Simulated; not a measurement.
**TiMn2: a trial structure relaxed**

Aim: relax TiMn2 from this start, structure reported for this formula (P6_3/mmc, No. 194), and see where it ends.

Method: DFT PBE, scalar-relativistic, plane waves, PAW.

### 1 The starting structure

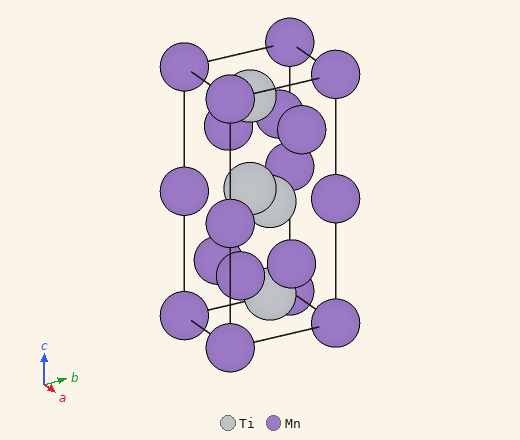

Start, viewed slightly off an axis; titanium light grey, manganese light purple. Atoms on the faces are drawn again on the opposite ones.

Structure file:

```cif
data_structure
_symmetry_space_group_name_H-M 'P6_3/mmc'
_symmetry_Int_Tables_number 194
_cell_length_a 4.8333
_cell_length_b 4.8333
_cell_length_c 7.9384
_cell_angle_alpha 90.000
_cell_angle_beta 90.000
_cell_angle_gamma 120.000
_cell_volume 160.60
loop_
_atom_site_label
_atom_site_type_symbol
_atom_site_symmetry_multiplicity
_atom_site_Wyckoff_symbol
_atom_site_fract_x
_atom_site_fract_y
_atom_site_fract_z
_atom_site_occupancy
Ti1 Ti 4 f 0.33333 0.66667 0.06398 1
Mn1 Mn 2 a 0.00000 0.00000 0.00000 1
Mn2 Mn 6 h 0.82786 0.65572 0.25000 1
```

### 2 Probe: one point at the start

input.yaml reads:

```yaml
crystal:
  lattice:
    - [4.8332997471, 0.0, 0.0]
    - [-2.4166498735, 4.1857603651, 0.0]
    - [0.0, 0.0, 7.9384]
  atoms:
    - { symbol: Ti, position: [0.3333333333, 0.6666666667, 0.06398] }
    - { symbol: Ti, position: [0.6666666667, 0.3333333333, 0.56398] }
    - { symbol: Ti, position: [0.3333333333, 0.6666666667, 0.43602] }
    - { symbol: Ti, position: [0.6666666667, 0.3333333333, 0.93602] }
    - { symbol: Mn, position: [0.0, 0.0, 0.0], spin: 4.0 }
    - { symbol: Mn, position: [0.0, 0.0, 0.5], spin: 4.0 }
    - { symbol: Mn, position: [0.82786, 0.65572, 0.25], spin: 4.0 }
    - { symbol: Mn, position: [0.17214, 0.82786, 0.75], spin: 4.0 }
    - { symbol: Mn, position: [0.34428, 0.17214, 0.25], spin: 4.0 }
    - { symbol: Mn, position: [0.17214, 0.34428, 0.75], spin: 4.0 }
    - { symbol: Mn, position: [0.82786, 0.17214, 0.25], spin: 4.0 }
    - { symbol: Mn, position: [0.65572, 0.82786, 0.75], spin: 4.0 }
basis:
  ecutwfc: 420
kpoints:
  mp_grid: { grid: [6, 6, 2] }
hamiltonian:
  xc: pbe
scf:
  occupations: { method: gaussian, width: 0.1 }
  lower_state_search: "off"
output:
  forces: true
  stress: true
  eigenvalues: true
  populations: true
magnetization:
  spin_polarized: true
```

The run is started by

```
dft run input.yaml --threads 1 --pin off --max-ram 2560MiB --backend cpu --events-out ev --progress --plain --runs-dir out
```

The program printed, shortened:

```text
[...]
SCF converged after 24 iterations
Magnetization: 3.6822 μB (85.8411 up, 82.1589 down)
Absolute magnetization: 5.5511 μB (∫|ρ↑−ρ↓|, with the PAW one-centre terms)
Spin contamination: 0.2713 ħ² per cell (⟨S²⟩ above its minimum at these occupations)
[...]
Free energy (F): -41192.445192 eV
[...]
E sigma→0 (E₀):  -41192.410099 eV
Entropy (-TS):   -0.070186 eV (-5.849 meV/atom)
Fermi energy:    16.468462 eV
[...]
--- Forces (eV/Å), atoms counted from 1 ---
  atom   1  Ti    -0.00000000     0.00000000    -0.06313625
  atom   2  Ti     0.00000000    -0.00000000    -0.06313625
  atom   3  Ti    -0.00000000     0.00000000     0.06313625
[...]
--- Stress (GPa, compression-positive) ---
      -10.806259      -0.000000       0.000000
        0.000000     -10.806259      -0.000000
        0.000000      -0.000000      -9.442493
  P = ⅓ Tr σ = -10.3517 GPa (-103.517 kbar)
--- Band table (eV; the first three rows and the last of 28) ---
[...]
--- Löwdin populations: 12 sites ---
  site symbol       q [e]    m [muB]
     0     Ti     11.7066    -0.2274
     1     Ti     11.7066    -0.2274
     2     Ti     11.7066    -0.2274
     3     Ti     11.7066    -0.2274
     4     Mn     14.8630     0.8967
     5     Mn     14.8630     0.8967
     6     Mn     14.9053     0.4967
     7     Mn     14.9053     0.4967
     8     Mn     14.9053     0.4967
     9     Mn     14.9053     0.4967
    10     Mn     14.9053     0.4967
    11     Mn     14.9053     0.4967
  spilling = 0.012002 (of n_electrons = 168.000000)
```

It took 67 s on 1 thread of Arm Neoverse V2, shared host; peak memory 0.75 GiB.

Per atom:

```
atom  moment in the atom's sphere (μB)  Löwdin electrons
 Ti1                             -0.16             11.71
 Ti2                             -0.16             11.71
 Ti3                             -0.16             11.71
 Ti4                             -0.16             11.71
 Mn5                              0.84             14.86
 Mn6                              0.84             14.86
 Mn7                              0.47             14.91
 Mn8                              0.47             14.91
 Mn9                              0.47             14.91
Mn10                              0.47             14.91
Mn11                              0.47             14.91
Mn12                              0.47             14.91
```

The Löwdin counts miss 2.02 of the 168 electrons, which the atomic orbitals do not span, so they are no charges.

Read-out: pressure -10.4 GPa, largest force 0.07 eV/Å, gap on this mesh none (metal). Stress or forces are large, so a loose relaxation on a coarse mesh comes first.

(Continued in part 2 of 3.)
